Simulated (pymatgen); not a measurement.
# MgCr₂S₄: X-ray and neutron lines compared

MgCr₂S₄ in the trigonal space group P3̄m1, with a = 3.508 Å and c = 12.079 Å (computed by DFT). Both patterns were computed from this one structure by kinematic theory, for Co Kα radiation (1.7903 Å) and neutrons of 1.494 Å (nuclear scattering alone). The axis Q = 4π sin θ/λ doesn’t depend on the wavelength, so lines of the same planes stand at the same place.

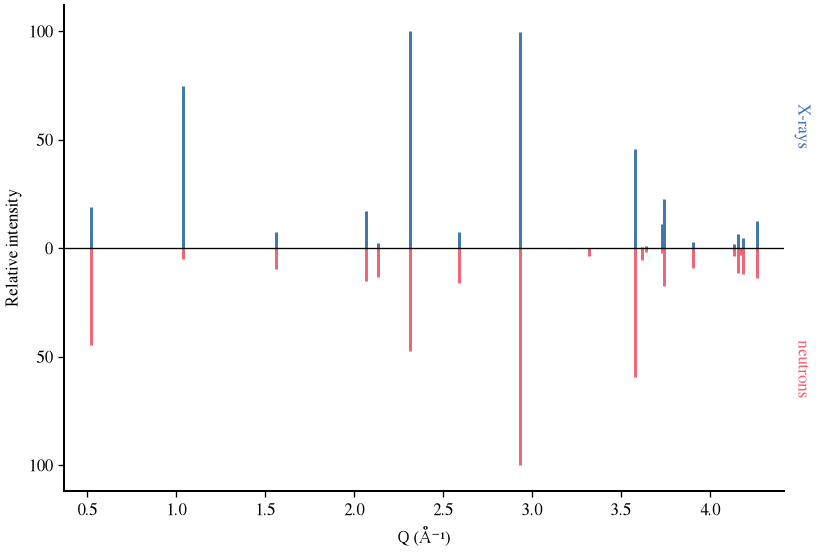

In the range that both cover, (102) (d = 2.714 Å) is the strongest line with X-rays and (104) (d = 2.142 Å) with neutrons. (001) goes from 19 % with X-rays to 45 % with neutrons. (002) goes from 75 % with X-rays to 5 % with neutrons. X-rays scatter from electrons, so Cr with 24 of them outweighs Mg with 12, and the atoms' scattering falls off towards high Q. Neutrons scatter from nuclei, without such a fall-off, and with scattering lengths that have nothing to do with the number of electrons: 3.6 fm for Cr, 2.8 fm for S and 5.4 fm for Mg. The X-ray pattern was computed with the atoms at rest, the neutron pattern with B factors of 0.6 to 0.8 Å². Both patterns are scaled to their strongest line in the range shown, and some weak lines are left out. Whether MgCr₂S₄ takes this structure at room conditions isn't tested here.

What the underlying runs cost (pymatgen, MgCr2S4), all on 1 thread of Arm Neoverse V2, shared host:

| run | wall time |
| --- | --- |
| X-ray powder pattern | 1.4 s |
| neutron powder pattern | 1.3 s |
